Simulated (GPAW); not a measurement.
Consider LiPF6 (R-3).

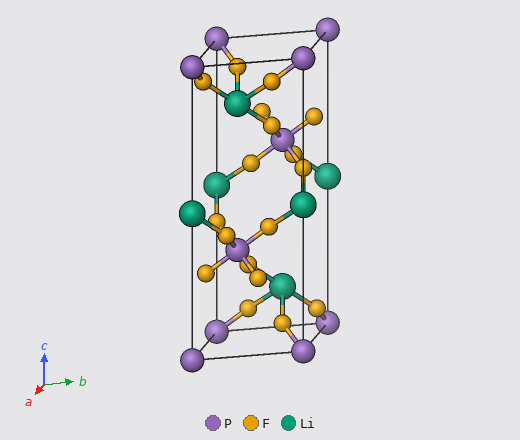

The structure (phosphorus purple, fluorine orange, lithium teal). Bonds to atoms that aren't drawn are left out. Some periodic images of atoms are drawn too.

```
P F Li
1.0
     2.40126    1.38637    4.15377
    -2.40126    1.38637    4.15377
     0.00000   -2.77274    4.15377
P F Li
1 6 1
Direct
  0.00000 0.00000 0.00000
  0.32608 0.11694 0.78137
  0.78137 0.32608 0.11694
  0.11694 0.78137 0.32608
  0.21863 0.67392 0.88306
  0.88306 0.21863 0.67392
  0.67392 0.88306 0.21863
  0.50000 0.50000 0.50000
```

Absorber: atom 2, with 1 P at 1.62 Å and 1 Li at 1.99 Å (bent, 147°, site symmetry 1). Method: GPAW, LDA, full core hole (charged cell), 8-atom cell with 4.8 Å between holes, 6×6×6 k points, dipole transitions, Gaussian full width 0.9 eV up to 4 eV, rising linearly to 3.5 eV at 25 eV.

Question: What does the F K edge look like?

Main maxima up to 24 eV above the zero (height): 0.9 eV (3.14), 6.1 eV (2.26), 9.2 eV (2.02) and 16.1 eV (0.45). A K edge sees empty p states on the absorber. The total-energy difference plus the lowest empty eigenvalue puts the zero at 692.27 eV. One term is added: -9.89 eV, since the hole is spin-paired here and a spin-polarised one costs that much less in the free atom (computed apart). The photon energy is then 682.38 eV. The functional and the charged cell's background leave an error in such absolute values: in the free atom LDA prices this hole 4.7 eV below PBE (computed apart), and PBE is itself good to a few eV.

The F K spectrum (energy from the lowest empty level; intensity scaled to a mean of 1 over the first 20 eV; polarised curves are means over the symmetry-equivalent atoms):

```
E (eV)  isotropic  ε ⊥ c  ε ∥ c
  -2.0       0.00   0.00   0.00
  -0.5       0.04   0.04   0.04
   1.0       3.02   3.03   3.01
   2.5       0.00   0.00   0.00
   4.0       0.86   0.82   0.92
   5.5       2.06   2.15   1.89
   7.0       1.82   1.87   1.72
   8.5       1.88   1.88   1.90
  10.0       1.78   1.65   2.04
  11.5       0.71   0.63   0.86
  13.0       0.37   0.37   0.39
  14.5       0.39   0.43   0.30
  16.0       0.45   0.51   0.33
  17.5       0.39   0.42   0.33
  19.0       0.39   0.40   0.37
  20.5       0.53   0.51   0.57
  22.0       0.71   0.70   0.73
  23.5       0.86   0.88   0.82
  25.0       0.87   0.90   0.81
  26.5       0.93   0.96   0.85
  28.0       1.03   1.06   0.96
  29.5       1.01   0.99   1.04
  31.0       0.93   0.86   1.06
```

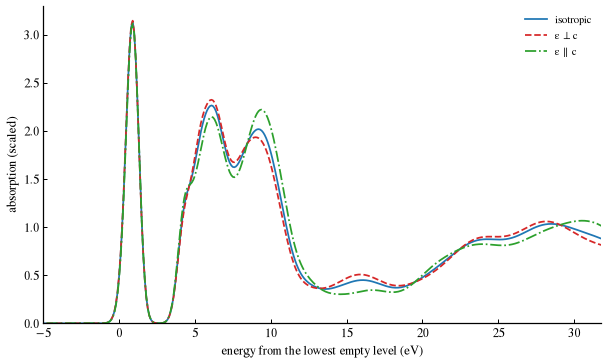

The F K edge.

The holes are only 4.8 Å apart, so the shape is probably not converged with cell size; no larger cell was run here. The mesh is coarse (0.30 Å⁻¹ between points), so small maxima may be mesh ripples. Lifetime broadening is put in by hand, and intensities beyond about 20 eV depend on it and on the partial waves. The structure is a computed Materials Project entry and may be a hypothetical form.

What the underlying runs cost (GPAW, LDA, LiPF6, 8 atoms, cutoff 500 eV), all on 4 MPI ranks of Intel Xeon 6975P-C (Granite Rapids), shared host:

| run | k-mesh | spectrum's k-mesh | empty bands | core hole | wall time |
| --- | --- | --- | --- | --- | --- |
| SCF | 6×6×6 | – | – | – | 27 s |
| core-level spectrum | 5×5×5 | 6×6×6 | 53 | FCH | 45 s |

[Banner, clock and machine lines of the logs are left out without a mark of their own.]

[Logs are printed without paths, hosts, clocks, repeated set-up lines and the standing remarks that a program may print on its own settings, such as how far it seeks lower states.]

[Hosts, paths, dates, database ids (printed as entryN), source tags and the programs' standing remarks are cut or masked in the printed files.]

[Lists of maxima count a maximum above −3 eV only where it reaches 4 % of the highest in the window and stands out from its surroundings by 2 % of it (1.5 % where it reaches 55 %); shoulders and weaker maxima are passed over, and of the rest the first, up to two pre-edge ones and the few strongest are named.]
